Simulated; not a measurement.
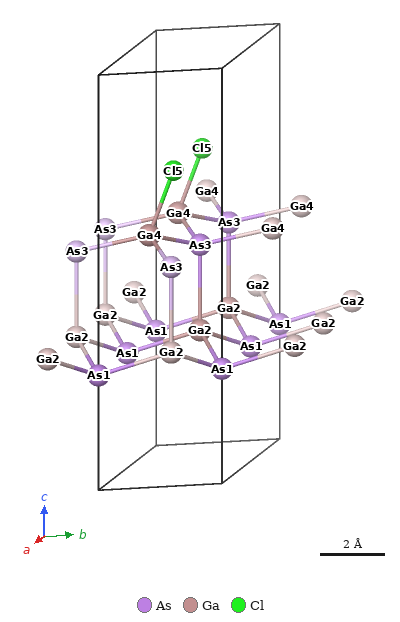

The structure as given in the input (ball-and-stick view of the 2 × 1 repeat of the cell, with the vacuum cut short, seen slightly off an axis; neighbours outside the cell are drawn fainter; atoms are numbered from 1 in the order of the input). An atom can appear more than once, as a periodic image. Near neighbours in the periodic cell (some may lie outside the picture): As has 3 Ga at 2.49 Å; Ga has 4 As at 2.49 to 2.73 Å; As has 4 Ga at 2.42 to 2.73 Å; Ga has 3 As at 2.42 Å and 1 Cl at 2.24 Å; Cl has 1 Ga at 2.24 Å.

## Geometry relaxation of Ga$_{2}$As$_{2}$Cl (part 1 of 2)

Ga$_{2}$As$_{2}$Cl (slab, 5 atoms in the cell), computed with DFT PBE, scalar-relativistic, plane waves, PAW, PAW set soft_1, spin-polarised.

The structure derives from an entry of the Crystallography Open Database. The input holds or restrains some coordinates. Forces given for the steps count only the free coordinates. Figures and captions count atoms from 1; the log counts them from 0 in places.

### Input file
```yaml
crystal:
  lattice:
    - [4.062960926, 0.0, 0.0]
    - [-2.031480463, 3.5186273765, 0.0]
    - [0.0, 0.0, 19.6715433583]
  atoms:
    - { symbol: As, position: [0.0, 0.0, 0.203339409] }
    - { symbol: Ga, position: [0.3333333333, 0.6666666667, 0.2454992137] }
    - { symbol: As, position: [0.3333333333, 0.6666666667, 0.3841855388] }
    - { symbol: Ga, position: [0.6666666667, 0.3333333333, 0.4153991992] }
    - { symbol: Cl, position: [0.7777777778, 0.5555555556, 0.5218583725], spin: 1.0 }
basis:
  ecutwfc: 420
kpoints:
  mp_grid: { grid: [9, 9, 1] }
hamiltonian:
  xc: pbe
  pseudopotentials: { kind: paw, paw: { folder: soft_1 } }
scf:
  occupations: { method: gaussian, width: 0.05 }
output:
  forces: true
  eigenvalues: true
  populations: true
magnetization:
  spin_polarized: true
relax:
  adjacent_minimum: "off"
  f_tol: 0.025
  max_steps: 16
  constraints: [{ sites: [0, 1, 2, 3] }, { sites: [4], fix: xy }]
efield:
  axis: 3
  dipole_correction: true
  ramp_width: 0.04
```

Run on 2 threads of Arm Neoverse V1, 24 GiB of memory available, shared host.

Run as:
```bash
dft run input.yaml --threads 2 --pin off --max-ram 6144MiB --backend cpu --events-out ev --progress --plain --runs-dir out
```

### The program's output
```
Engine: dft, aarch64-unknown-linux-gnu
Pseudopotentials: kind: paw
Pseudopotential: As, paw, valence charge 15, recommended cutoff 420 eV (normal), [file]
Pseudopotential: Ga, paw, valence charge 13, recommended cutoff 420 eV (normal), [file]
Pseudopotential: Cl, paw, valence charge 7, recommended cutoff 420 eV (normal), [file]
Functional definition: PBE
  parameter kappa = 0.804
  parameter beta = 0.06672455060314922
  exchange = pbe_x(kappa = kappa, mu = beta*pi^2/3)
  correlation = pbe_c(beta = beta)
Crystal: 5 atoms, lattice volume = 281.225 Å³
Basis set: ecut = 420 eV, 5501 PW (Γ), exchange–correlation on 60×60×270 points (8 copies of the dense FFT grid, shifted against one another)
Bands: 39, of which v1, the nominal top of the filled ones, is band 32 counted from 1 (31 counted from 0)
Symmetry: 2 space group operations
k-points: 25 of 81 (time reversal used)
Non-local potential: As, projectors of the file, l = 0: 2, l = 1: 2, l = 2: 3, l = 3: 1
Non-local potential: Ga, projectors of the file, l = 0: 2, l = 1: 2, l = 2: 3, l = 3: 1
Non-local potential: Cl, projectors of the file, l = 0: 2, l = 1: 2, l = 2: 1
PAW form: soft (Blöchl's): semilocal exchange-correlation on the pseudo side does not see the compensation charge
PAW one-centre angular grid: As, 590 points (default); XC on 64 Gauss nodes
PAW one-centre angular grid: Ga, 590 points (default); XC on 64 Gauss nodes
PAW one-centre angular grid: Cl, 110 points (default); XC on 64 Gauss nodes
Initial density: superposition of atomic densities (neutral atoms: chi_scale 0, normalization atom)
Starting moments: Σ|m| = 1 μB on 1 of 5 sites
Initial wavefunctions: pseudopotential atomic-orbital guess
Functional: x = pbe(κ = 0.804, μ = 0.2195149727645171), c = pbe(β = 0.06672455060314922)
SCF iter   1: F=—  HF=-18359.181875 eV  |F-HF|=—  |Δ(HF+E_count)|=         —  Δρ=1.72e-2 (↑1.14e-2 ↓1.72e-2)  dr2=2.09e0  dr2_m=2.21e-1  M=0.238 μB ∫|m|=0.307 μB  β_m=0.30  ethr=3.10e-3  p=-0.000 e·Å  D=-7.19e-6 V/Å  ΔV_dip=0.00 eV  dr2_dipole=4.02e-1  V_vac-E_F(+/−)=6.60/6.60 eV  ⟨swp⟩=7.3  Hψ=8951  notcnv=0  defer=1
efield: sawtooth ramp at fractional position 0.8426 (placed from the atoms, in the widest stretch of the axis that holds none; the zero of the levels goes with the place), width 0.0400; the density the first Hamiltonian is built on has a dipole p = -0.000 e·Å; the dipole correction subtracts the counter field D = -7.19e-6 V/Å, which shifts the + side's vacuum level by +0.00 eV against the − side's; the planar-averaged density in the ramp window peaks in size at 7.4e-6 e/Å³
preconditioner: auto → LDOS  [metal: Δε(μ)=0.004 eV  Ē_g=13.603 eV  σ=0.050 eV  W_gap=0.04  n_scr=54 (ndim 8)  ℏωp=14.5 eV  f_vac=0.532  D(μ)=8.92/eV (n_scr^D=80)]
spin=Collinear: LDOS preconditioning applied to the charge; magnetization (m = ρ↑ − ρ↓) channel mixes plain (no charge-response kernel on spin).
SCF iter   2: F=—  HF=-18359.089822 eV  |F-HF|=—  |Δ(HF+E_count)|=   9.21e-2  Δρ=1.25e-2 (↑8.05e-3 ↓1.25e-2)  dr2=1.33e0  dr2_m=1.14e-1  M=0.311 μB ∫|m|=0.360 μB  β_m=0.30  ethr=3.10e-3  p=-0.007 e·Å  D=-4.68e-3 V/Å  ΔV_dip=0.09 eV  dr2_dipole=3.93e-1  V_vac-E_F(+/−)=6.56/6.47 eV  ⟨swp⟩=2.0  Hψ=2581  notcnv=0  defer=123  κ⁻¹=1.0e0(r=1)
SCF iter   3: F=—  HF=-18358.973399 eV  |F-HF|=—  |Δ(HF+E_count)|=   1.16e-1  Δρ=6.45e-3 (↑4.06e-3 ↓6.45e-3)  dr2=4.21e-1  dr2_m=5.74e-2  M=0.397 μB ∫|m|=0.432 μB  β_m=0.30  ethr=2.11e-3  p=-0.033 e·Å  D=-2.11e-2 V/Å  ΔV_dip=0.41 eV  dr2_dipole=2.36e-1  V_vac-E_F(+/−)=6.57/6.16 eV  ⟨swp⟩=2.4  Hψ=2549  notcnv=0  defer=123  κ⁻¹=3.0e-2(r=2)
SCF iter   4: F=—  HF=-18358.955933 eV  |F-HF|=—  |Δ(HF+E_count)|=   1.75e-2  Δρ=4.27e-3 (↑3.51e-3 ↓4.27e-3)  dr2=9.82e-2  dr2_m=2.90e-2  M=0.461 μB ∫|m|=0.488 μB  β_m=0.30  ethr=6.68e-4  p=-0.079 e·Å  D=-5.08e-2 V/Å  ΔV_dip=1.00 eV  dr2_dipole=6.03e-2  V_vac-E_F(+/−)=6.83/5.83 eV  ⟨swp⟩=2.6  Hψ=2648  notcnv=0  defer=123  κ⁻¹=3.9e-3(r=3)
SCF iter   5: F=—  HF=-18358.960134 eV  |F-HF|=—  |Δ(HF+E_count)|=   4.20e-3  Δρ=3.22e-3 (↑2.77e-3 ↓3.22e-3)  dr2=2.63e-2  dr2_m=1.55e-2  M=0.510 μB ∫|m|=0.531 μB  β_m=0.30  ethr=1.56e-4  p=-0.116 e·Å  D=-7.43e-2 V/Å  ΔV_dip=1.46 eV  dr2_dipole=6.18e-3  V_vac-E_F(+/−)=7.06/5.60 eV  ⟨swp⟩=2.2  Hψ=2258  notcnv=0  defer=123  κ⁻¹=3.0e-3(r=4)
SCF iter   6: F=—  HF=-18358.967883 eV  |F-HF|=—  |Δ(HF+E_count)|=   7.75e-3  Δρ=2.27e-3 (↑1.76e-3 ↓2.27e-3)  dr2=1.18e-2  dr2_m=9.94e-3  M=0.583 μB ∫|m|=0.601 μB  β_m=0.30  ethr=4.17e-5  p=-0.130 e·Å  D=-8.33e-2 V/Å  ΔV_dip=1.64 eV  dr2_dipole=5.46e-3  V_vac-E_F(+/−)=7.14/5.50 eV  ⟨swp⟩=2.1  Hψ=3173  notcnv=0  defer=121  κ⁻¹=1.1e-3(r=5)
SCF iter   7: F=—  HF=-18358.973366 eV  |F-HF|=—  |Δ(HF+E_count)|=   5.48e-3  Δρ=1.93e-3 (↑1.50e-3 ↓1.93e-3)  dr2=9.59e-3  dr2_m=7.13e-3  M=0.658 μB ∫|m|=0.674 μB  β_m=0.30  ethr=1.88e-5  p=-0.140 e·Å  D=-9.01e-2 V/Å  ΔV_dip=1.77 eV  dr2_dipole=2.74e-3  V_vac-E_F(+/−)=7.19/5.42 eV  ⟨swp⟩=1.9  Hψ=2537  notcnv=0  defer=120  κ⁻¹=2.3e-4(r=6)
SCF iter   8: F=—  HF=-18358.979925 eV  |F-HF|=—  |Δ(HF+E_count)|=   6.56e-3  Δρ=1.90e-3 (↑1.41e-3 ↓1.90e-3)  dr2=1.86e-2  dr2_m=6.64e-3  M=0.753 μB ∫|m|=0.768 μB  β_m=0.30  ethr=1.52e-5  p=-0.142 e·Å  D=-9.13e-2 V/Å  ΔV_dip=1.80 eV  dr2_dipole=6.68e-3  V_vac-E_F(+/−)=7.20/5.40 eV  ⟨swp⟩=1.0  Hψ=1973  notcnv=0  defer=120  κ⁻¹=1.7e-4(r=7)
SCF iter   9: F=—  HF=-18358.990205 eV  |F-HF|=—  |Δ(HF+E_count)|=   1.03e-2  Δρ=2.29e-3 (↑1.52e-3 ↓2.29e-3)  dr2=7.29e-2  dr2_m=8.10e-3  M=0.870 μB ∫|m|=0.884 μB  β_m=0.30  ethr=1.52e-5  p=-0.131 e·Å  D=-8.45e-2 V/Å  ΔV_dip=1.66 eV  dr2_dipole=3.65e-2  V_vac-E_F(+/−)=7.12/5.46 eV  ⟨swp⟩=2.0  Hψ=2116  notcnv=0  defer=119  κ⁻¹=4.0e-5(r=8)
SCF iter  10: F=—  HF=-18358.995573 eV  |F-HF|=—  |Δ(HF+E_count)|=   5.37e-3  Δρ=1.97e-3 (↑1.32e-3 ↓1.97e-3)  dr2=5.40e-2  dr2_m=6.08e-3  M=0.919 μB ∫|m|=0.935 μB  β_m=1.00  ethr=1.52e-5  p=-0.137 e·Å  D=-8.79e-2 V/Å  ΔV_dip=1.73 eV  dr2_dipole=2.76e-2  V_vac-E_F(+/−)=7.16/5.43 eV  ⟨swp⟩=1.7  Hψ=2191  notcnv=0  defer=119  κ⁻¹=1.1e-5(r=8)
SCF iter  11: F=—  HF=-18359.013451 eV  |F-HF|=—  |Δ(HF+E_count)|=   1.79e-2  Δρ=1.51e-3 (↑6.78e-4 ↓1.51e-3)  dr2=9.14e-2  dr2_m=1.00e-3  M=0.966 μB ∫|m|=0.991 μB  β_m=0.30  ethr=1.52e-5  p=-0.137 e·Å  D=-8.79e-2 V/Å  ΔV_dip=1.73 eV  dr2_dipole=4.70e-2  V_vac-E_F(+/−)=7.09/5.36 eV  ⟨swp⟩=2.0  Hψ=2573  notcnv=0  defer=119  κ⁻¹=1.8e-5(r=8)
SCF iter  12: F=—  HF=-18359.014296 eV  |F-HF|=—  |Δ(HF+E_count)|=   8.45e-4  Δρ=1.46e-3 (↑7.25e-4 ↓1.46e-3)  dr2=9.43e-2  dr2_m=6.78e-4  M=0.971 μB ∫|m|=0.997 μB  β_m=1.20  ethr=1.52e-5  p=-0.137 e·Å  D=-8.84e-2 V/Å  ΔV_dip=1.74 eV  dr2_dipole=4.79e-2  V_vac-E_F(+/−)=7.09/5.35 eV  ⟨swp⟩=1.0  Hψ=1943  notcnv=0  defer=119
Mixer restart at iter 12: flushing history
spin-set hold released at iteration 12 (site moments contracting): the magnetisation degrees of freedom join the quasi-Newton model from the next iteration; the mixer history was flushed
SCF iter  13: F=—  HF=-18359.011545 eV  |F-HF|=—  |Δ(HF+E_count)|=   2.75e-3  Δρ=9.00e-4 (↑8.04e-4 ↓9.00e-4)  dr2=6.55e-2  dr2_m=2.43e-5  M=0.982 μB ∫|m|=1.015 μB  β_m=0.64  ethr=1.52e-5  p=-0.146 e·Å  D=-9.37e-2 V/Å  ΔV_dip=1.84 eV  dr2_dipole=3.22e-2  V_vac-E_F(+/−)=7.13/5.28 eV  ⟨swp⟩=2.0  Hψ=2303  notcnv=0  defer=119
density mixer auto → msr1: a metal under ldos (density of states about μ 0.56 of a free-electron gas's, 54 screened modes)
SCF iter  14: F=—  HF=-18358.998163 eV  |F-HF|=—  |Δ(HF+E_count)|=   1.34e-2  Δρ=9.52e-4 (↑8.87e-4 ↓9.52e-4)  dr2=1.09e-3  dr2_m=2.05e-3  M=0.984 μB ∫|m|=1.033 μB  β_m=0.82  ethr=1.52e-5  p=-0.173 e·Å  D=-1.11e-1 V/Å  ΔV_dip=2.19 eV  dr2_dipole=8.20e-5  V_vac-E_F(+/−)=7.26/5.07 eV  ⟨swp⟩=2.4  Hψ=3197  notcnv=0  defer=122
SCF iter  15: F=—  HF=-18359.005141 eV  |F-HF|=—  |Δ(HF+E_count)|=   6.98e-3  Δρ=4.45e-4 (↑2.11e-4 ↓4.45e-4)  dr2=4.16e-3  dr2_m=2.08e-4  M=0.968 μB ∫|m|=1.003 μB  β_m=0.79  ethr=1.73e-6  p=-0.171 e·Å  D=-1.10e-1 V/Å  ΔV_dip=2.16 eV  dr2_dipole=2.06e-3  V_vac-E_F(+/−)=7.31/5.15 eV  ⟨swp⟩=3.1  Hψ=4099  notcnv=0  defer=120
SCF iter  16: F=—  HF=-18359.005151 eV  |F-HF|=—  |Δ(HF+E_count)|=   9.92e-6  Δρ=1.01e-4 (↑5.79e-5 ↓1.01e-4)  dr2=6.72e-5  dr2_m=1.20e-5  M=0.965 μB ∫|m|=0.997 μB  β_m=0.77  ethr=1.73e-6  p=-0.165 e·Å  D=-1.06e-1 V/Å  ΔV_dip=2.08 eV  dr2_dipole=2.19e-5  V_vac-E_F(+/−)=7.27/5.19 eV  ⟨swp⟩=2.5  Hψ=3413  notcnv=0  defer=120
SCF iter  17: F=—  HF=-18359.005166 eV  |F-HF|=—  |Δ(HF+E_count)|=   1.49e-5  Δρ=4.01e-5 (↑3.20e-5 ↓4.01e-5)  dr2=8.62e-6  dr2_m=1.74e-6  M=0.965 μB ∫|m|=0.997 μB  β_m=0.69  ethr=2.48e-8  p=-0.164 e·Å  D=-1.06e-1 V/Å  ΔV_dip=2.08 eV  dr2_dipole=7.34e-7  V_vac-E_F(+/−)=7.27/5.20 eV  ⟨swp⟩=13.3  Hψ=10875  notcnv=0
SCF iter  18: F=—  HF=-18359.005166 eV  |F-HF|=—  |Δ(HF+E_count)|=   9.37e-8  Δρ=1.42e-5 (↑1.17e-5 ↓1.42e-5)  dr2=7.14e-7  dr2_m=2.74e-7  M=0.965 μB ∫|m|=0.997 μB  β_m=0.66  ethr=1.37e-8  p=-0.164 e·Å  D=-1.05e-1 V/Å  ΔV_dip=2.07 eV  dr2_dipole=8.79e-8  V_vac-E_F(+/−)=7.27/5.20 eV  ⟨swp⟩=7.0  Hψ=7989  notcnv=0
SCF iter  19: F=-18359.005166 eV  HF=-18359.005166 eV  |F-HF|=4.49e-8  |Δ(HF+E_count)|=   3.92e-7  Δρ=3.83e-6 (↑3.45e-6 ↓3.83e-6)  dr2=4.79e-8  dr2_m=2.85e-8  M=0.965 μB ∫|m|=0.997 μB  ethr=1.13e-9  p=-0.164 e·Å  D=-1.05e-1 V/Å  ΔV_dip=2.07 eV  dr2_dipole=5.88e-9  V_vac-E_F(+/−)=7.27/5.20 eV  ⟨swp⟩=5.7  Hψ=6627  notcnv=0
SCF 1 converged in 19 iterations: F = -18359.005166 eV  dr2 = 4.79e-8
  greatest PAW one-centre occupation: 0.999 electrons in one spin orbital (limit 2), on the As atom at site 0 (counted from 0), in its partial waves of l = 2
relax step   1: F+E_penalty+E_count = -18359.00516618 eV  Δ(F+E_penalty+E_count) = +0.000e0 eV  max|allowed force component| = 1.304e-1 eV/Å  Δτ_max = 0.0000 Å  (19 SCF iters, dr2 threshold 1.56e-5 eV, accepted)
Initial density: handed on by an earlier stage of this run
Starting moments: Σ|m| = 1 μB on 1 of 5 sites; this step starts from the density that it was given
Initial wavefunctions: those handed on with the density
iter 1 solved again at ethr=8.23e-7 eV; its pass at ethr=3.10e-3 eV (dr2=5.19e-4 eV) is discarded
```

The PBE relaxation behind this (5 atoms in its input) took 1.9 min of wall time on 2 threads of Arm Neoverse V1. The machine was shared, so the time is rough. The program was a development build.
